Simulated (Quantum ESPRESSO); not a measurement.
# Angle-resolved view of monolayer P, part 3 of 5

Aim: the bands that angle-resolved photoemission would see on monolayer P, and the vacuum level.

Quantum ESPRESSO 7.5; DFT, PBEsol, plane waves, ultrasoft GBRV pseudopotentials, scalar-relativistic.

So far, gap on the k-mesh (eV): step 2 (relaxing the atoms) 0.710; step 3 (self-consistent run) 0.710.

## Step 5: Projected DOS and spectra

projwfc.x splits the states by atom and shell, which the spectra need, since each shell has its own cross section.

Contents of projwfc.in:

```
&projwfc
  prefix = 'pes'
  outdir = './tmp'
  filpdos = 'pes'
  ngauss = 0
  degauss = 0.00882
  DeltaE = 0.05
  Emin = -30.88
  Emax = 11.12
/
```

On the command line:

```bash
$ OMP_NUM_THREADS=1 mpirun -n 4 projwfc.x -in projwfc.in > projwfc.out
```

The program printed:

```text
[banner, memory and clock lines left out]
Program PROJWFC v.7.5 starts

          URL

     ./tmp/pes.save/

     IMPORTANT: XC functional enforced from input :
     Exchange-correlation= PBESOL
                           (   1   4  10   8   0   0   0)
     Any further DFT definition will be discarded
     Please, verify this is what you really want

     negative rho (up, down):  2.856E-04 0.000E+00

     Gaussian broadening (read from input): ngauss,degauss=   0    0.008820

     Calling projwave ....
     one sub-group per band group will be used

     linear algebra parallelized on   4 procs

  Problem Sizes
  natomwfc =           16
  nx       =            8
  nbnd     =           18
  nkstot   =           20
  npwx     =         1866
  nkb      =           72

     Atomic states used for projection
     (read from pseudopotential files):

     state #   1: atom   1 (P  ), wfc  1 (l=0 m= 1)
     state #   2: atom   1 (P  ), wfc  2 (l=1 m= 1)
     state #   3: atom   1 (P  ), wfc  2 (l=1 m= 2)
     state #   4: atom   1 (P  ), wfc  2 (l=1 m= 3)
     state #   5: atom   2 (P  ), wfc  1 (l=0 m= 1)
     state #   6: atom   2 (P  ), wfc  2 (l=1 m= 1)
     state #   7: atom   2 (P  ), wfc  2 (l=1 m= 2)
     state #   8: atom   2 (P  ), wfc  2 (l=1 m= 3)
     state #   9: atom   3 (P  ), wfc  1 (l=0 m= 1)
     state #  10: atom   3 (P  ), wfc  2 (l=1 m= 1)
     state #  11: atom   3 (P  ), wfc  2 (l=1 m= 2)
     state #  12: atom   3 (P  ), wfc  2 (l=1 m= 3)
     state #  13: atom   4 (P  ), wfc  1 (l=0 m= 1)
     state #  14: atom   4 (P  ), wfc  2 (l=1 m= 1)
     state #  15: atom   4 (P  ), wfc  2 (l=1 m= 2)
     state #  16: atom   4 (P  ), wfc  2 (l=1 m= 3)

 k =   0.0000000000  0.0000000000  0.0000000000
==== e(   1) =   -16.52066 eV ====
     psi = 0.221*[#   1]+0.221*[#   5]+0.221*[#   9]+0.221*[#  13]+0.024*[#   2]
          +0.024*[#   6]+0.024*[#  10]+0.024*[#  14]+0.005*[#   3]+0.005*[#   7]
          +0.005*[#  11]+0.005*[#  15]
    |psi|^2 = 0.998
==== e(   2) =   -13.79224 eV ====
     psi = 0.197*[#   1]+0.197*[#   5]+0.197*[#   9]+0.197*[#  13]+0.033*[#   3]
          +0.033*[#   7]+0.033*[#  11]+0.033*[#  15]+0.018*[#   2]+0.018*[#   6]
          +0.018*[#  10]+0.018*[#  14]
    |psi|^2 = 0.993
==== e(   3) =   -10.28247 eV ====
     psi = 0.169*[#   1]+0.169*[#   5]+0.169*[#   9]+0.169*[#  13]+0.046*[#   3]
          +0.046*[#   7]+0.046*[#  11]+0.046*[#  15]+0.033*[#   2]+0.033*[#   6]
          +0.033*[#  10]+0.033*[#  14]
    |psi|^2 = 0.992
==== e(   4) =    -7.10488 eV ====
     psi = 0.185*[#   2]+0.185*[#   6]+0.185*[#  10]+0.185*[#  14]+0.047*[#   3]
          +0.047*[#   7]+0.047*[#  11]+0.047*[#  15]+0.012*[#   1]+0.012*[#   5]
          +0.012*[#   9]+0.012*[#  13]
    |psi|^2 = 0.974
==== e(   5) =    -6.05218 eV ====
     psi = 0.170*[#   3]+0.170*[#   7]+0.170*[#  11]+0.170*[#  15]+0.067*[#   2]
          +0.067*[#   6]+0.067*[#  10]+0.067*[#  14]+0.008*[#   1]+0.008*[#   5]
          +0.008*[#   9]+0.008*[#  13]
    |psi|^2 = 0.978
==== e(   6) =    -5.67703 eV ====
     psi = 0.176*[#   1]+0.176*[#   5]+0.176*[#   9]+0.176*[#  13]+0.048*[#   3]
          +0.048*[#   7]+0.048*[#  11]+0.048*[#  15]+0.025*[#   2]+0.025*[#   6]
          +0.025*[#  10]+0.025*[#  14]
    |psi|^2 = 0.993
==== e(   7) =    -4.91134 eV ====
     psi = 0.245*[#   4]+0.245*[#   8]+0.245*[#  12]+0.245*[#  16]
    |psi|^2 = 0.980
==== e(   8) =    -3.15675 eV ====
     psi = 0.191*[#   3]+0.191*[#   7]+0.191*[#  11]+0.191*[#  15]+0.037*[#   2]
          +0.037*[#   6]+0.037*[#  10]+0.037*[#  14]+0.017*[#   1]+0.017*[#   5]
          +0.017*[#   9]+0.017*[#  13]
    |psi|^2 = 0.981
==== e(   9) =    -3.12858 eV ====
     psi = 0.241*[#   4]+0.241*[#   8]+0.241*[#  12]+0.241*[#  16]
    |psi|^2 = 0.963
==== e(  10) =    -1.24060 eV ====
     psi = 0.193*[#   2]+0.193*[#   6]+0.193*[#  10]+0.193*[#  14]+0.031*[#   3]
          +0.031*[#   7]+0.031*[#  11]+0.031*[#  15]+0.010*[#   1]+0.010*[#   5]
          +0.010*[#   9]+0.010*[#  13]
    |psi|^2 = 0.939
==== e(  11) =    -0.53060 eV ====
     psi = 0.153*[#   2]+0.153*[#   6]+0.153*[#  10]+0.153*[#  14]+0.042*[#   3]
          +0.042*[#   7]+0.042*[#  11]+0.042*[#  15]+0.038*[#   1]+0.038*[#   5]
          +0.038*[#   9]+0.038*[#  13]
    |psi|^2 = 0.935
==== e(  12) =     0.07212 eV ====
     psi = 0.093*[#   3]+0.093*[#   7]+0.093*[#  11]+0.093*[#  15]+0.053*[#   1]
          +0.053*[#   5]+0.053*[#   9]+0.053*[#  13]+0.020*[#   2]+0.020*[#   6]
          +0.020*[#  10]+0.020*[#  14]
    |psi|^2 = 0.662
==== e(  13) =     1.28760 eV ====
     psi = 0.160*[#   3]+0.160*[#   7]+0.160*[#  11]+0.160*[#  15]+0.042*[#   1]
          +0.042*[#   5]+0.042*[#   9]+0.042*[#  13]+0.003*[#   2]+0.003*[#   6]
          +0.003*[#  10]+0.003*[#  14]
    |psi|^2 = 0.822
==== e(  14) =     2.13556 eV ====
     psi = 0.241*[#   4]+0.241*[#   8]+0.241*[#  12]+0.241*[#  16]
    |psi|^2 = 0.964
==== e(  15) =     3.10196 eV ====
     psi = 0.001*[#   3]+0.001*[#   7]+0.001*[#  11]+0.001*[#  15]
    |psi|^2 = 0.010
==== e(  16) =     3.18296 eV ====
     psi = 0.002*[#   3]+0.002*[#   7]+0.002*[#  11]+0.002*[#  15]
    |psi|^2 = 0.012
[...]
psi = 0.001*[#   3]+0.001*[#   7]+0.001*[#  11]+0.001*[#  15]+0.001*[#   2]
          +0.001*[#   6]+0.001*[#  10]+0.001*[#  14]
[...]
psi = 0.001*[#   2]+0.001*[#   6]+0.001*[#  10]+0.001*[#  14]
[...]
k =   0.0000000000  0.1650622616  0.0000000000
[...]
psi = 0.209*[#   1]+0.209*[#   5]+0.209*[#   9]+0.209*[#  13]+0.023*[#   2]
          +0.023*[#   6]+0.023*[#  10]+0.023*[#  14]+0.013*[#   4]+0.013*[#   8]
          +0.013*[#  12]+0.013*[#  16]+0.005*[#   3]+0.005*[#   7]+0.005*[#  11]
          +0.005*[#  15]
[...]
psi = 0.190*[#   1]+0.190*[#   5]+0.190*[#   9]+0.190*[#  13]+0.032*[#   3]
          +0.032*[#   7]+0.032*[#  11]+0.032*[#  15]+0.017*[#   2]+0.017*[#   6]
          +0.017*[#  10]+0.017*[#  14]+0.010*[#   4]+0.010*[#   8]+0.010*[#  12]
          +0.010*[#  16]
[...]
psi = 0.175*[#   1]+0.175*[#   5]+0.175*[#   9]+0.175*[#  13]+0.036*[#   3]
          +0.036*[#   7]+0.036*[#  11]+0.036*[#  15]+0.032*[#   2]+0.032*[#   6]
[...]
+0.005*[#  16]
[...]
psi = 0.184*[#   2]+0.184*[#   6]+0.184*[#  10]+0.184*[#  14]+0.048*[#   3]
[...]
+0.003*[#  16]
[...]
+0.019*[#  15]
[...]
+0.008*[#   9]+0.008*[#  13]
[...]
+0.028*[#   7]+0.028*[#  11]+0.028*[#  15]
[...]
+0.003*[#  14]
[...]
+0.018*[#   9]+0.018*[#  13]
[...]
+0.011*[#  11]+0.011*[#  15]
[...]
+0.035*[#   9]+0.035*[#  13]
[...]
+0.004*[#  11]+0.004*[#  15]
[...]
+0.003*[#  14]
[...]
+0.002*[#  14]
[...]
+0.001*[#   8]+0.001*[#  12]+0.001*[#  16]
[...]
+0.009*[#   5]+0.009*[#   9]+0.009*[#  13]
[...]
+0.001*[#   7]+0.001*[#  11]+0.001*[#  15]
[...]
k =   0.0000000000  0.3301245233  0.0000000000
[...]
+0.003*[#  15]
[...]
+0.014*[#  14]
[...]
+0.013*[#  15]
[...]
+0.004*[#  13]
[...]
+0.004*[#  13]
[...]
+0.015*[#  14]
[...]
+0.011*[#  16]
[...]
+0.020*[#  14]
[...]
+0.001*[#   7]+0.001*[#  11]+0.001*[#  15]
[...]
+0.002*[#   7]+0.002*[#  11]+0.002*[#  15]
[...]
k =   0.0000000000  0.4951867849  0.0000000000
[...]
psi = 0.002*[#   4]+0.002*[#   8]+0.002*[#  12]+0.002*[#  16]
[...]
+0.002*[#   7]+0.002*[#  11]+0.002*[#  15]
[...]
k =   0.0000000000 -0.6602490466  0.0000000000
[...]
+0.003*[#   5]+0.003*[#   9]+0.003*[#  13]
[...]
+0.003*[#   5]+0.003*[#   9]+0.003*[#  13]
[...]
k =   0.1666666667  0.0000000000  0.0000000000
[...]
psi = 0.245*[#   4]+0.245*[#   8]+0.245*[#  12]+0.245*[#  16]
[...]
psi = 0.241*[#   4]+0.241*[#   8]+0.241*[#  12]+0.241*[#  16]
[...]
psi = 0.237*[#   4]+0.237*[#   8]+0.237*[#  12]+0.237*[#  16]
[...]
+0.002*[#   6]+0.002*[#  10]+0.002*[#  14]
[...]
psi = 0.217*[#   4]+0.217*[#   8]+0.217*[#  12]+0.217*[#  16]
[...]
k =   0.1666666667  0.1650622616  0.0000000000
[...]
+0.002*[#   6]+0.002*[#  10]+0.002*[#  14]
[...]
k =   0.1666666667  0.3301245233  0.0000000000
[...]
k =   0.1666666667  0.4951867849  0.0000000000
[...]
k =   0.1666666667 -0.6602490466  0.0000000000
[...]
k =   0.3333333333  0.0000000000  0.0000000000
[...]
psi = 0.244*[#   4]+0.244*[#   8]+0.244*[#  12]+0.244*[#  16]
[...]
psi = 0.242*[#   4]+0.242*[#   8]+0.242*[#  12]+0.242*[#  16]
[...]
psi = 0.234*[#   4]+0.234*[#   8]+0.234*[#  12]+0.234*[#  16]
[...]
psi = 0.220*[#   4]+0.220*[#   8]+0.220*[#  12]+0.220*[#  16]
[...]
+0.001*[#   6]+0.001*[#  10]+0.001*[#  14]
[...]
k =   0.3333333333  0.1650622616  0.0000000000
[...]
+0.002*[#   6]+0.002*[#  10]+0.002*[#  14]
[...]
k =   0.3333333333  0.3301245233  0.0000000000
[...]
psi = 0.004*[#   2]+0.004*[#   6]+0.004*[#  10]+0.004*[#  14]
[...]
k =   0.3333333333  0.4951867849  0.0000000000
[...]
k =   0.3333333333 -0.6602490466  0.0000000000
[...]
k =  -0.5000000000  0.0000000000  0.0000000000
[...]
psi = 0.243*[#   4]+0.243*[#   8]+0.243*[#  12]+0.243*[#  16]
[...]
psi = 0.243*[#   4]+0.243*[#   8]+0.243*[#  12]+0.243*[#  16]
[...]
psi = 0.229*[#   4]+0.229*[#   8]+0.229*[#  12]+0.229*[#  16]
[...]
psi = 0.229*[#   4]+0.229*[#   8]+0.229*[#  12]+0.229*[#  16]
[...]
+0.003*[#   5]+0.003*[#   9]+0.003*[#  13]
[...]
+0.002*[#   5]+0.002*[#   9]+0.002*[#  13]
[...]
k =  -0.5000000000  0.1650622616  0.0000000000
[...]
+0.001*[#  12]+0.001*[#  16]
[...]
+0.001*[#  12]+0.001*[#  16]
[...]
k =  -0.5000000000  0.3301245233  0.0000000000
[...]
+0.023*[#   9]+0.023*[#  13]
[...]
+0.023*[#   9]+0.023*[#  13]
[...]
k =  -0.5000000000  0.4951867849  0.0000000000
[...]
k =  -0.5000000000 -0.6602490466  0.0000000000
[...]
+0.021*[#  10]+0.021*[#  14]
[...]
+0.021*[#  10]+0.021*[#  14]
[...]
+0.063*[#  10]+0.063*[#  14]
[...]
+0.063*[#  10]+0.063*[#  14]
[...]
==== e(  11) =     1.11464 eV ====
     psi = 0.132*[#   2]+0.132*[#   6]+0.132*[#  10]+0.132*[#  14]+0.026*[#   1]
[...]
+0.007*[#  16]
    |psi|^2 = 0.694
==== e(  12) =     1.11464 eV ====
     psi = 0.132*[#   2]+0.132*[#   6]+0.132*[#  10]+0.132*[#  14]+0.026*[#   1]
[...]
+0.007*[#  16]
    |psi|^2 = 0.694
==== e(  13) =     3.11454 eV ====
     psi = 0.114*[#   3]+0.114*[#   7]+0.114*[#  11]+0.114*[#  15]+0.095*[#   4]
[...]
+0.001*[#  14]
    |psi|^2 = 0.873
==== e(  14) =     3.11454 eV ====
     psi = 0.114*[#   3]+0.114*[#   7]+0.114*[#  11]+0.114*[#  15]+0.095*[#   4]
[...]
+0.001*[#  14]
    |psi|^2 = 0.873
==== e(  15) =     4.46991 eV ====
     psi = 0.049*[#   4]+0.049*[#   8]+0.049*[#  12]+0.049*[#  16]+0.036*[#   3]
          +0.036*[#   7]+0.036*[#  11]+0.036*[#  15]+0.004*[#   1]+0.004*[#   5]
          +0.004*[#   9]+0.004*[#  13]+0.001*[#   2]+0.001*[#   6]+0.001*[#  10]
          +0.001*[#  14]
    |psi|^2 = 0.358
==== e(  16) =     4.46991 eV ====
     psi = 0.049*[#   4]+0.049*[#   8]+0.049*[#  12]+0.049*[#  16]+0.036*[#   3]
          +0.036*[#   7]+0.036*[#  11]+0.036*[#  15]+0.004*[#   1]+0.004*[#   5]
          +0.004*[#   9]+0.004*[#  13]+0.001*[#   2]+0.001*[#   6]+0.001*[#  10]
          +0.001*[#  14]
    |psi|^2 = 0.358
==== e(  17) =     4.79281 eV ====
     psi = 0.054*[#   2]+0.054*[#   6]+0.054*[#  10]+0.054*[#  14]+0.007*[#   3]
          +0.007*[#   7]+0.007*[#  11]+0.007*[#  15]+0.002*[#   4]+0.002*[#   8]
          +0.002*[#  12]+0.002*[#  16]+0.001*[#   1]+0.001*[#   5]+0.001*[#   9]
          +0.001*[#  13]
    |psi|^2 = 0.256
==== e(  18) =     4.79282 eV ====
     psi = 0.054*[#   2]+0.054*[#   6]+0.054*[#  10]+0.054*[#  14]+0.007*[#   3]
          +0.007*[#   7]+0.007*[#  11]+0.007*[#  15]+0.002*[#   4]+0.002*[#   8]
          +0.002*[#  12]+0.002*[#  16]+0.001*[#   1]+0.001*[#   5]+0.001*[#   9]
          +0.001*[#  13]
    |psi|^2 = 0.256

Lowdin Charges:

     Atom #   1: total charge =   4.9144, s =  1.6286,
     Atom #   1: total charge =   4.9144, p =  3.2858, pz=  1.1885, px=  1.1230, py=  0.9744,
     Atom #   2: total charge =   4.9144, s =  1.6286,
     Atom #   2: total charge =   4.9144, p =  3.2858, pz=  1.1885, px=  1.1230, py=  0.9744,
     Atom #   3: total charge =   4.9144, s =  1.6286,
     Atom #   3: total charge =   4.9144, p =  3.2858, pz=  1.1885, px=  1.1230, py=  0.9744,
     Atom #   4: total charge =   4.9144, s =  1.6286,
     Atom #   4: total charge =   4.9144, p =  3.2858, pz=  1.1885, px=  1.1230, py=  0.9744,
     Spilling Parameter:   0.0171
```

Run time: 1.3 s. Hardware: 4 MPI ranks of Intel Xeon Platinum 8375C at 2.90GHz (Ice Lake), shared host.

This step gave:

- zero of energy: valence-band maximum
- gap from the DOS mesh: 0.71 eV
- share of occupied states in no projected shell: 0.0164 of the occupied states in the window

The DOS has structure finer than the step of the table below, so its rows give means over 1 eV, whole bins alone (the curve runs from -15.6 to 4.98 eV). Peaks (eV: height): total -9.2: 3.63, -3.4: 4.14, 1.8: 3.48, 2.5: 4.50, 2.9: 3.81, 3.7: 4.46, 4.5: 4.53; P 3p -5.1: 2.86, -3.4: 3.59, -1.6: 2.7, 1.8: 2.59, 2.5: 3.31, 2.9: 2.78, 3.7: 3.27; P 3s -14.5: 1.10, -13.1: 1.17, -12.5: 2.11, -12.0: 1.35, -9.8: 1.26, -9.2: 2.19, -8.5: 1.21.

DOS against E, zero at the valence-band maximum; means over each step; values in states/eV/cell:

| E (eV) | total | P 3p | P 3s |
| --- | --- | --- | --- |
| -15 | 0.612 | 0.119 | 0.492 |
| -14 | 0.852 | 0.228 | 0.621 |
| -13 | 1.15 | 0.302 | 0.842 |
| -12 | 1.17 | 0.306 | 0.853 |
| -11 | 0.380 | 0.123 | 0.255 |
| -10 | 0.951 | 0.366 | 0.575 |
| -9 | 1.43 | 0.572 | 0.839 |
| -8 | 0.744 | 0.338 | 0.397 |
| -7 | 0.306 | 0.155 | 0.146 |
| -6 | 1.43 | 1.22 | 0.176 |
| -5 | 2.20 | 1.95 | 0.215 |
| -4 | 1.82 | 1.48 | 0.309 |
| -3 | 2.43 | 2.16 | 0.228 |
| -2 | 2.26 | 1.91 | 0.280 |
| -1 | 2.01 | 1.69 | 0.261 |
| 0 | 0.260 | 0.224 | 0.0254 |
| 1 | 0.961 | 0.696 | 0.143 |
| 2 | 2.72 | 2.00 | 0.342 |
| 3 | 3.25 | 2.39 | 0.304 |
| 4 | 2.55 | 1.74 | 0.171 |

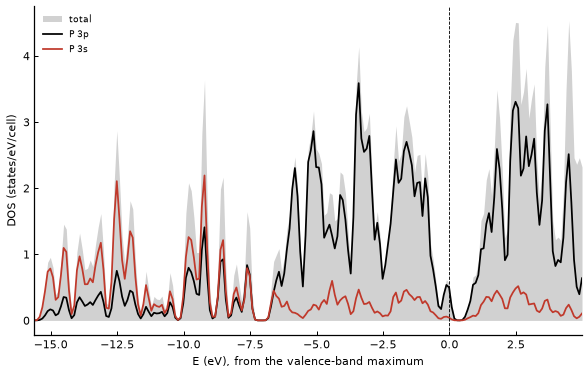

DOS, plotted against E.

This run's widths, added to any smearing of the DOS itself: Gaussian 0.1 eV, Lorentzian 0.1 eV plus 0.05 an eV of depth. The intensity by binding energy, zero at the valence-band maximum; values in % of the maximum within 13 eV:

| binding energy (eV) | 21.2 eV | 60 eV | 150 eV | 1486.7 eV | 8047.8 eV |
| --- | --- | --- | --- | --- | --- |
| 0 | 17.0 | 16.8 | 16.9 | 11.5 | 6.32 |
| 2 | 81.0 | 83.4 | 82.9 | 63.1 | 39.6 |
| 4 | 63.1 | 67.5 | 66.7 | 55.3 | 37.6 |
| 6 | 50.6 | 52.3 | 52.0 | 39.7 | 25.0 |
| 8 | 15.7 | 29.9 | 27.3 | 44.7 | 43.5 |
| 10 | 17.5 | 39.2 | 35.3 | 63.0 | 62.9 |
| 12 | - | 46.4 | 40.9 | 82.4 | 84.8 |
| 14 | - | 34.8 | 30.6 | 62.1 | 63.9 |

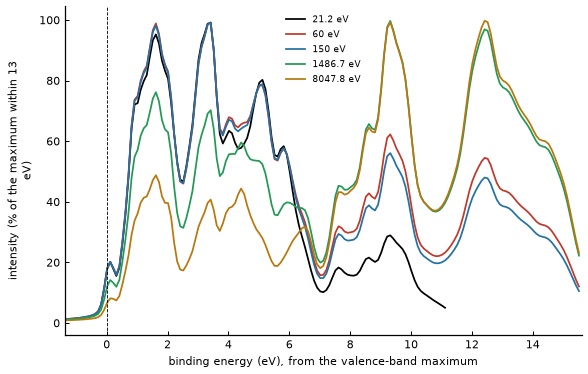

Intensity, plotted against binding energy.

Maxima picked by a test of local sharpness, so broad peaks and shoulders can be missing; peaks within 0.45 eV of a curve's cut are left out. Valence peaks, by row, the first 40 of 47 rows:

| photon energy (eV) | binding energy (eV) | height (% of the maximum within 13 eV) | main shell | its share (%) |
| --- | --- | --- | --- | --- |
| 21.2 | 9.29 | 29.05 | P 3p | 75.58 |
| 21.2 | 8.59 | 21.64 | P 3p | 78.85 |
| 21.2 | 7.64 | 18.3 | P 3p | 83.22 |
| 21.2 | 5.79 | 58.55 | P 3p | 97.85 |
| 21.2 | 5.09 | 80.45 | P 3p | 97.85 |
| 21.2 | 4.04 | 63.63 | P 3p | 96.02 |
| 21.2 | 3.39 | 100 | P 3p | 97.41 |
| 21.2 | 1.59 | 95.33 | P 3p | 96.64 |
| 21.2 | 0.0904 | 20.35 | P 3p | 97.6 |
| 60 | 12.44 | 54.62 | P 3s | 79.64 |
| 60 | 9.29 | 62.47 | P 3s | 68.98 |
| 60 | 8.59 | 42.87 | P 3s | 64.94 |
| 60 | 7.64 | 32.03 | P 3s | 58.29 |
| 60 | 5.79 | 57.54 | P 3p | 86.54 |
| 60 | 5.09 | 78.81 | P 3p | 86.76 |
| 60 | 4.04 | 68.18 | P 3p | 77.84 |
| 60 | 3.39 | 100 | P 3p | 84.57 |
| 60 | 1.59 | 98.94 | P 3p | 80.83 |
| 60 | 0.0904 | 20.24 | P 3p | 85.28 |
| 150 | 12.44 | 48.11 | P 3s | 76.22 |
| 150 | 9.29 | 56.25 | P 3s | 64.56 |
| 150 | 8.59 | 38.93 | P 3s | 60.29 |
| 150 | 7.64 | 29.48 | P 3s | 53.38 |
| 150 | 5.79 | 57.75 | P 3p | 88.69 |
| 150 | 5.09 | 79.13 | P 3p | 88.89 |
| 150 | 4.04 | 67.33 | P 3p | 81.08 |
| 150 | 3.39 | 100 | P 3p | 86.99 |
| 150 | 1.59 | 98.26 | P 3p | 83.73 |
| 150 | 0.0904 | 20.27 | P 3p | 87.61 |
| 1487 | 12.44 | 97.16 | P 3s | 94.85 |
| 1487 | 9.29 | 100 | P 3s | 91.28 |
| 1487 | 8.59 | 65.75 | P 3s | 89.71 |
| 1487 | 7.64 | 45.56 | P 3s | 86.8 |
| 1487 | 5.94 | 39.83 | P 3p | 51.93 |
| 1487 | 4.44 | 59.71 | P 3s | 63.98 |
| 1487 | 3.39 | 70.75 | P 3p | 53.79 |
| 1487 | 1.59 | 76.17 | P 3s | 52.76 |
| 1487 | 0.1404 | 14.23 | P 3p | 53.54 |
| 8048 | 12.44 | 100 | P 3s | 99.24 |
| 8048 | 9.29 | 99.62 | P 3s | 98.67 |

[end of part 3 of 5]

[Logs are printed without paths, hosts, clocks, repeated set-up lines and the standing remarks that a program may print on its own settings, such as how far it seeks lower states.]

[Hosts, paths, dates, database ids (printed as entryN), source tags and the programs' standing remarks are cut or masked in the printed files.]

[Maps of the electrostatic potential energy from the unnamed code leave out the sawtooth potential of an applied field or a dipole correction, so their vacuum need not be flat; work functions include it.]
